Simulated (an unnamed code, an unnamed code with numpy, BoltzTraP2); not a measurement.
# BP: polar coupling, polarons and model mobilities

Wanted: Fröhlich constants, polaron energies and a first estimate of mobilities in BP.

Main program and level: unnamed code; DFT LDA, scalar-relativistic, plane waves, PAW.

**What experiment says.**

For BP, zinc blende (synthetic BP; powder or crystal not specified, 300 K), “Boron phosphide under pressure: in situ study by Raman scattering and X-ray diffraction” (2015, arxiv:1505.05714) gives, by Raman scattering, 514.5 nm, backscattering: Raman mode (TO at Gamma (T2), ambient spectrum) 794 cm⁻¹ [very weak band; the pressure fit in the same paper quotes about 797 cm-1].

## Step 1: The structure

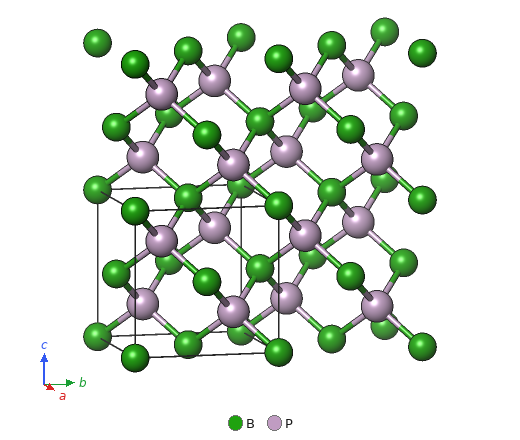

The cell as given, slightly off an axis (boron green, phosphorus pink). 1×2×2 cells are drawn. This picture shows the conventional cell, with its axes. Bonds to atoms that aren't drawn are left out. Some periodic images of atoms are drawn too.

Structure file:

```cif
data_structure
_symmetry_space_group_name_H-M 'F-43m'
_symmetry_Int_Tables_number 216
_cell_length_a 4.5380
_cell_length_b 4.5380
_cell_length_c 4.5380
_cell_angle_alpha 90.000
_cell_angle_beta 90.000
_cell_angle_gamma 90.000
_cell_volume 93.45
loop_
_atom_site_label
_atom_site_type_symbol
_atom_site_symmetry_multiplicity
_atom_site_Wyckoff_symbol
_atom_site_fract_x
_atom_site_fract_y
_atom_site_fract_z
_atom_site_occupancy
B1 B 4 a 0.00000 0.00000 0.00000 1
P1 P 4 c 0.25000 0.25000 0.25000 1
```

## Step 2: Run at the given cell

The cell keeps its given size, so that the results do not carry the functional's error in volume. Symmetry or small forces leave the ions in place.

Input file input.yaml:

```yaml
crystal:
  lattice:
    - [0.0, 2.269, 2.269]
    - [2.269, 0.0, 2.269]
    - [2.269, 2.269, 0.0]
  atoms:
    - { symbol: B, position: [0.0, 0.0, 0.0] }
    - { symbol: P, position: [0.75, 0.75, 0.75] }
kpoints:
  mp_grid: { grid: [10, 10, 10] }
hamiltonian:
  xc: lda
scf:
  occupations: { method: gaussian, width: 0.02 }
output:
  forces: true
  stress: true
  eigenvalues: true
  populations: true
```

Run with:

```console
$ dft run input.yaml --threads 4 --pin off --max-ram 9216MiB --backend cpu --events-out ev --progress --plain --runs-dir out
```

Numbers of over 12 decimals in the logs are rounded to 6 here.

Log:

```text
Engine: dft, aarch64-unknown-linux-gnu
Pseudopotentials: kind: paw
Pseudopotential: B, paw, valence charge 3, recommended cutoff 420 eV (normal), B.paw
Pseudopotential: P, paw, valence charge 5, recommended cutoff 420 eV (normal), P.paw
Functional definition: SPW92
  exchange = slater_x
  correlation = pw_c
Crystal: 2 atoms, lattice volume = 23.363 Å³
Basis set: ecut = 420 eV, 459 PW (Γ)
[...]
k-point 1: bands = ["-6.1602", "7.7645", "8.7624", "8.7624", "12.8361", "12.8361", "12.8540", "16.9163"]
  k-point 2: bands = ["-5.6275", "5.4335", "8.2064", "8.2064", "13.0503", "13.5479", "13.5479", "18.0341"]
  k-point 46: bands = ["-1.2641", "1.0461", "3.5165", "3.6783", "13.5905", "14.3669", "17.2449", "17.6257"]
--- Löwdin populations: 2 sites ---
  site symbol       q [e]
     0      B      3.6820
     1      P      4.2570
  spilling = 0.007613 (of n_electrons = 8.000000)
[key lines of the parts left out:]
SCF converged after 6 iterations
Free energy (F): -876.625534 eV
Fermi energy:    9.648945 eV
P = ⅓ Tr σ = -5.2263 GPa (-52.263 kbar)
```

Elapsed: 0.95 s, on 4 threads of Arm Neoverse V2, shared host; peak memory 0.27 GiB; 1.9 s of CPU time.

Numbers from this step:

```yaml
free_energy: -876.6255 eV
pressure: -5.226 GPa
energy_per_atom: -438.3128 eV
volume_per_atom: 11.68 Å³
vbm_k: 0, 0, 0
cbm_k: 0, 0.4, 0.4
gap_on_the_ground_state_mesh: 1.187 eV
direct_gap_on_the_ground_state_mesh: 3.376 eV
```

At this level the gap is 1.19 eV on the k-mesh of the self-consistent run, which can miss the band edges.

## Step 3: Curvature at the band edges

The curvature is taken from levels at small steps around each extremum, in 13 directions and at two step lengths.

input.yaml, the sections that differ from step 2:

```yaml
scf:
  occupations: { method: gaussian, width: 0.01 }
  n_extra_bands: 8
output:
  eigenvalues: true
  eigenstates:
    kpoints:
      - [0.0, 0.41258618, 0.41258618]
      - [0.0, 0.415475161, 0.415475161]
      - [0.002888981, 0.41258618, 0.415475161]
      - [0.002888981, 0.415475161, 0.41258618]
      - [0.002042818, 0.414628998, 0.416671816]
      - [-0.002042818, 0.414628998, 0.41258618]
      - [0.002042818, 0.416671816, 0.414628998]
      - [-0.002042818, 0.41258618, 0.414628998]
      [... 98 more points cut here ...]
checkpoint:
  read: start.run
  write: ck
  compress: false
  write_wavefunctions: false
  write_every: 100000
# crystal, kpoints, hamiltonian: as in step 2
```

Log:

```text
[...]
Crystal: 2 atoms, lattice volume = 23.363 Å³
Basis set: ecut = 420 eV, 459 PW (Γ)
Bands: 12, of which v1, the nominal top of the filled ones, is band 4 counted from 1 (3 counted from 0)
Symmetry: 24 space group operations
[...]
k-points: 47 of 1000 (time reversal used)
[...]
Fermi energy:    9.649030 eV
[...]
--- Band table (eV; the first three rows and the last of 47) ---
  k-point 0: bands = [-6.3400, 9.0554, 9.0554, 9.0554, 12.4317, 12.4317, 12.4317, 16.4057, ... 4 higher]
  k-point 1: bands = [-6.1602, 7.7645, 8.7624, 8.7624, 12.8361, 12.8361, 12.8540, 16.9163, ... 4 higher]
  k-point 2: bands = [-5.6275, 5.4335, 8.2064, 8.2064, 13.0503, 13.5479, 13.5479, 18.0341, ... 4 higher]
  k-point 46: bands = [-1.2641, 1.0461, 3.5165, 3.6783, 13.5905, 14.3669, 17.2449, 17.6257, ... 4 higher]
[key lines of the parts left out:]
SCF converged after 3 iterations
Free energy (F): -876.625534 eV
```

Wall time 0.91 s (4 threads); peak memory 0.27 GiB; 3.1 s of CPU time.

Numbers from this step:

```yaml
gap: 1.183 eV
least_direct_gap_at_the_extrema: 3.376 eV
```

Principal masses from central differences at 0.008 and 0.03 1/Å; none where several bands meet, where no mass tensor could be fitted or where the gap at the point is too small for a parabola. Band extrema:

| band | point | k1 | k2 | k3 | valleys in the zone | degeneracy | E - E_VBM (eV) | direct gap there (eV) | m1 (m_e) | m2 (m_e) | m3 (m_e) | DOS mass of one valley (m_e) | conductivity mass (m_e) | non-parabolicity (1/eV) |
| --- | --- | --- | --- | --- | --- | --- | --- | --- | --- | --- | --- | --- | --- | --- |
| conduction | Γ-X 0.83 | 0 | 0.4126 | 0.4126 | 6 | 1 | 1.183 | 5.115 | 0.225 | 0.225 | 1.23 | 0.396 | 0.309 | - |
| valence | Γ | 0 | 0 | 0 | 1 | 3 | 0 | 3.376 | - | - | - | - | - | - |

The refined gap is 1.183 eV, 4 meV under the value on the ground-state mesh, which misses an extremum. The valence top is threefold here, which spin–orbit coupling would split.

## Step 4: Deformation potentials

Levels of different cells share no zero. Differences between bands need none; single edges are taken against the potential at the nuclei.

This step: DFT LDA, scalar-relativistic, plane waves, PAW (unnamed code with numpy post-processing).

This step gave:

```
bulk modulus                            : 155.8 GPa
conduction volume potential             : 2.936 eV, from the electrostatic potential at the nuclei
valence volume potential                : 1.728 eV, from the electrostatic potential at the nuclei
C11                                     : 333.6 GPa
C12                                     : 66.9 GPa
C44                                     : 183.2 GPa
shear deformation potential b           : -3.246 eV (Bir-Pikus, valence band at Γ)
shear deformation potential d           : -4.641 eV (Bir-Pikus, valence band at Γ)
Ξu of the Δ valleys                     : 12.84 eV, Herring-Vogt Xi_u of that conduction valley
effective acoustic potentials           : 8.57, 7.19 eV, electrons and holes, as the scattering model takes them: the volume part, with a shear part where a uniaxial potential or b and d were obtained; below cubic symmetry the r.m.s. over the strain directions that were run, each counted once
volume deformation potential of the gap : 1.208 eV, dE_gap/dlnV
pressure coefficient of the gap         : -7.8 meV/GPa
```

Central differences at +-0.005; hydro per unit volume strain; trig: xy = yz = xz; mean over a degenerate set; potential at the nuclei: smooth potential under a Gaussian of 0.2 Å, mean over atoms; neither reference gives absolute potentials. Deformation, by row:

| strain | band | point | kx (Å⁻¹) | ky (Å⁻¹) | kz (Å⁻¹) | dE/d(strain), from the electrostatic potential at the nuclei (eV) | the same from the deepest semicore band (eV) | lowest branch less the mean (eV) | highest branch less the mean (eV) |
| --- | --- | --- | --- | --- | --- | --- | --- | --- | --- |
| hydro | conduction | Γ-X 0.83 | 1.143 | 0 | 0 | 2.936 | - | - | - |
| hydro | valence | Γ | 0 | 0 | 0 | 1.728 | - | 0 | 0 |
| zz | conduction | Γ-X 0.83 | 1.143 | 0 | 0 | -1.333 | - | - | - |
| zz | conduction | Γ-X 0.83 | 0 | 0 | 1.143 | 11.5 | - | - | - |
| zz | valence | Γ | 0 | 0 | 0 | 1.736 | - | -6.492 | 3.246 |
| trig | conduction | Γ-X 0.83 | 1.143 | 0 | 0 | 0.057 | - | - | - |
| trig | valence | Γ | 0 | 0 | 0 | 0.001 | - | -16.08 | 8.039 |

One per cent more volume, by uniform scaling, moves the gap of 1.18 eV by +12 meV.

## Step 5: Zone-centre phonons and dielectric response

Polar scattering is set by the two dielectric constants and the longitudinal optical modes, which linear response at the zone centre gives.

This step: DFT LDA, scalar-relativistic, plane waves, PAW (unnamed code).

input.yaml, the sections that differ from step 3:

```yaml
scf:
  occupations: { method: fixed }
output:
  eigenvalues: true
phonons:
  method: dfpt
  dielectric: true
  rigid_motions: translations
# crystal, kpoints, hamiltonian: as in step 3
# checkpoint: removed
```

Log:

```text
[...]
Crystal: 2 atoms, lattice volume = 23.363 Å³
Basis set: ecut = 420 eV, 459 PW (Γ), exchange–correlation on 48×48×48 points (8 copies of the dense FFT grid, shifted against one another)
Bands: 8, of which v1, the nominal top of the filled ones, is band 4 counted from 1 (3 counted from 0)
[... 1 set-up line as in the run before ...]
k-points: 171 of 1000 (irreducible under 4 space group operations, time reversal used)
[...]
optical modes at Γ + LO–TO along q̂ = [1.0000, 0.0000, 0.0000]:
      ω (cm⁻¹)  modes    IR ((D/Å)²/amu)
[...]
optical modes at Γ + LO–TO along q̂ = [0.0000, 1.0000, 0.0000]:
      ω (cm⁻¹)  modes    IR ((D/Å)²/amu)
        794.88      2             1.6650
        800.06      1             0.8325
  optical modes at Γ + LO–TO along q̂ = [0.0000, 0.0000, 1.0000]:
      ω (cm⁻¹)  modes    IR ((D/Å)²/amu)
        794.88      2             1.6650
        800.06      1             0.8325
[key lines of the parts left out:]
SCF converged after 7 iterations
Free energy (F): -876.625534 eV
Fermi energy:    9.055412 eV
```

Elapsed: 6.4 s, on 4 threads; peak memory 0.43 GiB; 23 s of CPU time.

This step gave:

* Γ frequencies: 0, 0, 0, 794.9, 794.9, 794.9 cm⁻¹ (negative: imaginary), no LO-TO term
* point group: -43m

ε∞:

```
9.20 0.00 0.00
0.00 9.20 0.00
0.00 0.00 9.20
```

ε₀ (ions relaxed, fixed cell):

```
9.32 0.00 0.00
0.00 9.32 0.00
0.00 0.00 9.32
```

Born charge (rows field, columns displacement) (e), principal values of the symmetric part by kind of site:

| atom | atoms with these values | low | middle | high | mean |
| --- | --- | --- | --- | --- | --- |
| B1 | 1 | -0.5377 | -0.5377 | -0.5377 | -0.5377 |
| P2 | 1 | 0.5377 | 0.5377 | 0.5377 | 0.5377 |

In full for P2:

```
0.5377 0.0000 0.0000
0.0000 0.5377 0.0000
0.0000 0.0000 0.5377
```

Transverse modes. Infrared lines, with heights relative to the strongest:

| position (cm⁻¹) | label | IR intensity ((D/A)^2/amu), degenerate modes summed, relative |
| --- | --- | --- |
| 795 | T2 | 100 |

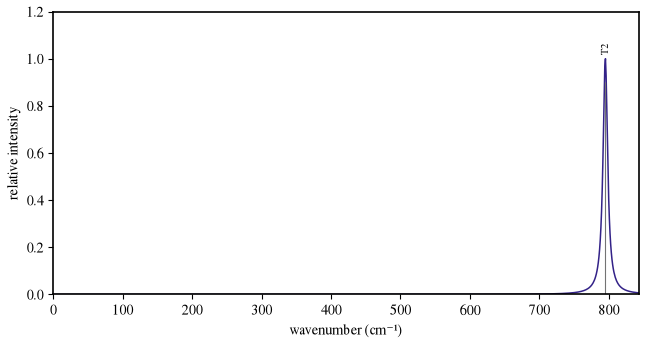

The infrared spectrum, broadened with Lorentzians of width 8 cm⁻¹; bars mark the lines.

No LO-TO term; unit eigenvectors of the mass-weighted matrix. The modes at Γ (shares of kinetic energy by element, %):

| mode | frequency (cm⁻¹) | symmetry | B % | P % |
| --- | --- | --- | --- | --- |
| 1 | 0.0 | T2 | 26 | 74 |
| 2 | 0.0 | T2 | 26 | 74 |
| 3 | 0.0 | T2 | 26 | 74 |
| 4 | 794.9 | T2 | 74 | 26 |
| 5 | 794.9 | T2 | 74 | 26 |
| 6 | 794.9 | T2 | 74 | 26 |

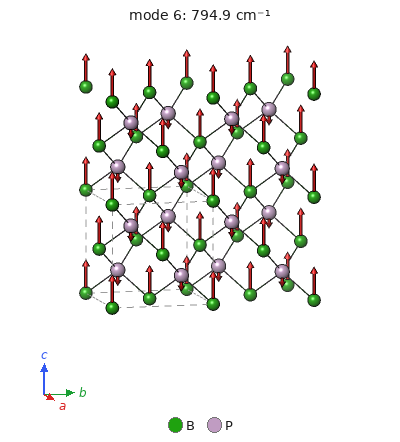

Displacement patterns of mode 6 at Γ; arrows are exaggerated. Bonds to atoms that aren't drawn are left out. 1×2×2 conventional cells are drawn. Some periodic images of atoms are drawn too.

The ions add only 0.12 to the dielectric constant, as the Born charges are small.

## Step 6: Models fed with these numbers

The masses and dielectric data now enter closed formulas: Feynman's polaron for polar coupling, and, with the potentials and the stiffness, relaxation times for acoustic, polar and impurity scattering.

This step: DFT LDA, scalar-relativistic, plane waves, PAW (unnamed code with numpy post-processing).

This step gave:

- electron hydrogenic level: 48.4 meV, effective-mass donor or acceptor, conductivity mass and static constant
- electron bohr radius: 16 Å
- hole hydrogenic level: 53.2 meV, effective-mass donor or acceptor, conductivity mass and static constant
- hole bohr radius: 14.5 Å
- Fröhlich estimate of the gap shift: -2.2 meV, zero-point, weak-coupling estimate
- Wannier exciton binding: 26, 25.4 meV, with eps_inf and with eps_static

Parabolic valleys; elastic rates added, polar scattering with in-scattering (Rode's ladder). Electrons at 300 K, model:

| n = N_ionised (cm^-3) | mobility (cm²/Vs) | \|S\| (uV/K) | conductivity (S/cm) | power factor (uW/cm K²) |
| --- | --- | --- | --- | --- |
| 1.00e15 | 3530 | 1083 | 0.565 | 0.663 |
| 1.00e16 | 2870 | 902 | 4.59 | 3.73 |
| 1.00e17 | 1660 | 736 | 26.7 | 14.4 |
| 1.00e18 | 663 | 572 | 106 | 34.8 |
| 1.00e19 | 299 | 371 | 480 | 65.9 |
| 1.00e20 | 231 | 154 | 3700 | 87.8 |

Parabolic valleys; elastic rates added, polar scattering with in-scattering (Rode's ladder). Holes at 300 K, model:

| n = N_ionised (cm^-3) | mobility (cm²/Vs) | \|S\| (uV/K) | conductivity (S/cm) | power factor (uW/cm K²) |
| --- | --- | --- | --- | --- |
| 1.00e15 | 3160 | 1054 | 0.506 | 0.562 |
| 1.00e16 | 2600 | 872 | 4.16 | 3.16 |
| 1.00e17 | 1540 | 705 | 24.6 | 12.2 |
| 1.00e18 | 611 | 543 | 97.9 | 28.8 |
| 1.00e19 | 253 | 349 | 405 | 49.2 |
| 1.00e20 | 152 | 144 | 2430 | 50.3 |

Isotropic Froehlich model, one effective LO mode; binding, v, w, mass and radius near 0 K, while the mobility takes v and w at 300 K. Polarons, by row:

| carrier | Froehlich alpha | alpha hw (meV) | Feynman binding energy (meV) | v | w | model mass v²/w² (band masses) | radius (Å) | Hellwarth mobility at 300 K (cm²/Vs) |
| --- | --- | --- | --- | --- | --- | --- | --- | --- |
| electron | 0.0103 | 1.03 | 1.03 | 2.95 | 2.95 | 1 | 250 | 27600 |
| hole | 0.0117 | 1.16 | 1.16 | 2.95 | 2.95 | 1 | 208 | 22200 |

300 K, model. Table of mobility by carriers; values in cm²/Vs:

| carriers (cm^-3) | electron, mobility | hole, mobility |
| --- | --- | --- |
| 1.0e15 | 3530 | 3160 |
| 1.0e16 | 2870 | 2600 |
| 1.0e17 | 1660 | 1540 |
| 1.0e18 | 663 | 611 |
| 1.0e19 | 299 | 253 |
| 1.0e20 | 231 | 152 |

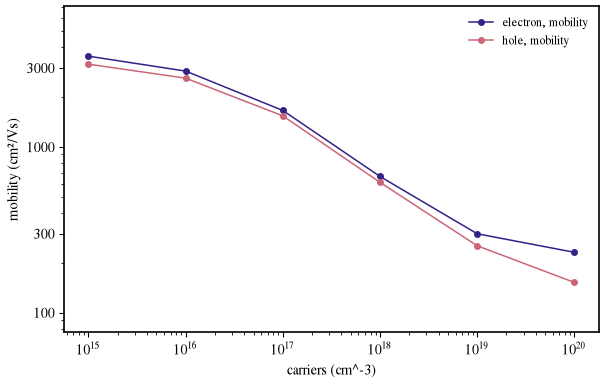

Mobility, plotted against carriers.

Models at n = N_ionised = 1e16 cm^-3; no intervalley or optical deformation scattering. Table of electron mobility by temperature; values in cm²/Vs:

| temperature (K) | Hellwarth polaron | acoustic | polar optical | impurity | total |
| --- | --- | --- | --- | --- | --- |
| 100 | 2.2e7 | 21000 | 2.0e8 | 11000 | 5530 |
| 150 | 7.0e5 | 11400 | 4.6e6 | 17500 | 5070 |
| 200 | 1.3e5 | 7410 | 6.8e5 | 24700 | 4250 |
| 300 | 27600 | 4030 | 92500 | 40400 | 2870 |
| 400 | 13000 | 2620 | 31600 | 57700 | 2000 |
| 500 | 8410 | 1880 | 16000 | 76400 | 1480 |
| 700 | 5110 | 1130 | 7180 | 1.2e5 | 916 |

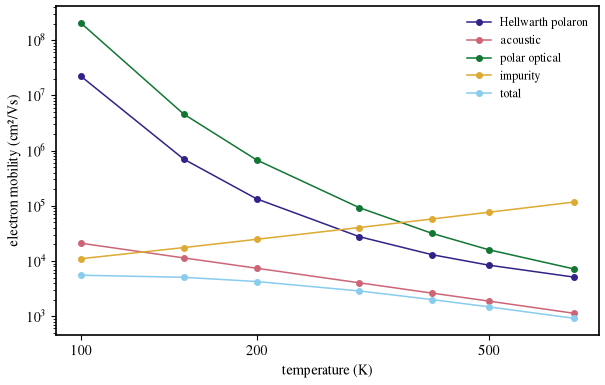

Electron mobility, plotted against temperature.

Models at n = N_ionised = 1e16 cm^-3; no intervalley or optical deformation scattering. Table of hole mobility by temperature; values in cm²/Vs:

| temperature (K) | Hellwarth polaron | acoustic | polar optical | impurity | total |
| --- | --- | --- | --- | --- | --- |
| 100 | 1.8e7 | 18800 | 1.6e8 | 10800 | 5210 |
| 150 | 5.6e5 | 10200 | 3.7e6 | 17300 | 4710 |
| 200 | 1.1e5 | 6640 | 5.4e5 | 24400 | 3920 |
| 300 | 22200 | 3620 | 74000 | 40100 | 2600 |
| 400 | 10500 | 2350 | 25300 | 57500 | 1800 |
| 500 | 6770 | 1680 | 12800 | 76200 | 1320 |
| 700 | 4110 | 1010 | 5740 | 1.2e5 | 811 |

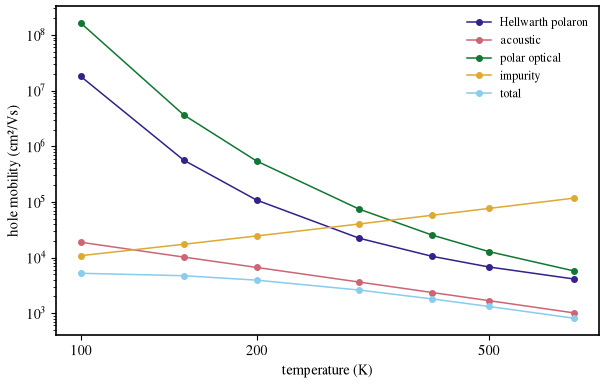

Hole mobility against temperature.

Formulas: α = (e²/4πε₀ħ)(1/ε∞ − 1/ε₀)√(m/2ħω) with the density-of-states mass of one valley; Feynman's variational v and w at temperature (Ōsaka), with Hellwarth's mobility on the conductivity mass; acoustic rate ∝ D² kT g(E)/C; Brooks–Herring impurities; elastic rates added at each energy, and the polar term solved with its in-scattering on Rode's ladder of energies E ± ħω; hydrogenic level 13.6 eV · m/ε₀² on the conductivity mass. The relaxation-time rows were computed again from the same inputs, since a first pass had left out the in-scattering and read low.

The models took:

| Quantity | Value |
| --- | --- |
| masses from | DFT LDA, scalar-relativistic, plane waves, PAW  |
| coupling from | DFT LDA, scalar-relativistic, plane waves, PAW  |
| ε∞ | 9.197  |
| ε static | 9.317  |
| LO energy | 99.19 meV, effective (Hellwarth-Biaggio B) |
| longitudinal modulus | 373.4 GPa |
| potential reference | electrostatic potential at the nuclei  |
| electron DOS mass | 0.396 m_e, one valley and band |
| electron conductivity mass | 0.309 m_e |
| electron valleys or bands | 6  |
| electron deformation potential | 8.57 eV (0.5 at least) |
| hole DOS mass | 0.505 m_e, one valley and band |
| hole conductivity mass | 0.34 m_e |
| hole valleys or bands | 3  |
| hole deformation potential | 7.19 eV (0.5 at least) |

## Step 7: Summary of results

```
electron polaron                           : α = 0.0103, binding 1.03 meV, Hellwarth mobility (polar modes) 27600 cm²/Vs at 300 K
hole polaron                               : α = 0.0117, binding 1.16 meV, Hellwarth mobility (polar modes) 22200 cm²/Vs at 300 K
electron mobility, model, 300 K, 1e17 cm⁻³ : 1660 cm²/Vs
hole mobility, model, 300 K, 1e17 cm⁻³     : 1540 cm²/Vs
electron hydrogenic level                  : 48.4 meV, effective-mass donor or acceptor, conductivity mass and static constant
electron bohr radius                       : 16 Å
hole hydrogenic level                      : 53.2 meV, effective-mass donor or acceptor, conductivity mass and static constant
hole bohr radius                           : 14.5 Å
Fröhlich estimate of the gap shift         : -2.2 meV, zero-point, weak-coupling estimate
Wannier exciton binding                    : 26, 25.4 meV, with eps_inf and with eps_static
```

**Reading.** The relaxation-time mobilities include in-scattering, computed again from the inputs after a first pass without it. Both carriers couple weakly to the polar modes (α under 1), and a band picture holds. Two models stand side by side: the polaron model dresses the carrier and counts polar modes alone, while the relaxation-time model keeps the bare mass and adds acoustic and impurity scattering, so their mobilities need not agree. Hellwarth's formula also reads low where kT is well under the phonon energy, by about 3kT/2ħω. For electrons at 300 K and 1e16 cm⁻³ the acoustic scattering limits the model's mobility. For holes at 300 K and 1e16 cm⁻³ the acoustic scattering limits the model's mobility. These are closed-form models on parabolic, isotropic bands, good for trends. They leave out intervalley, optical deformation and piezoelectric scattering, so where polar coupling is weak the mobilities can be several times too high, for holes up to ten times. Semilocal functionals usually give gaps that are too small, and light masses that are too light along with them. The cell is held at the given size, where this functional leaves a pressure of -5.2 GPa; gaps, masses and elastic constants belong to that cell. Without spin–orbit coupling the valence top is threefold; the coupling would split off one band and change the heavy-hole masses.

Calculation against experiment:

```
                                      quantity  measured           LDA
Raman mode, TO at Gamma (T2), ambient … (cm⁻¹)       794  795 (+0.1 %)
```

Measured values from arxiv:1505.05714 (2015).

How well it matches: The Raman mode is off by +0.1 %: good agreement. The grades are ours: good and fair within 3 and 7 % for the Raman mode. For Raman mode the calculation has a static lattice, without zero-point motion or thermal motion (measured at up to 300 K).

[Launcher and loader lines and one remark on files are left out of these logs.]

[Logs are printed without paths, hosts, clocks, repeated set-up lines and the standing remarks that a program may print on its own settings, such as how far it seeks lower states.]

[Hosts, paths, dates, database ids (printed as entryN), source tags and the programs' standing remarks are cut or masked in the printed files.]
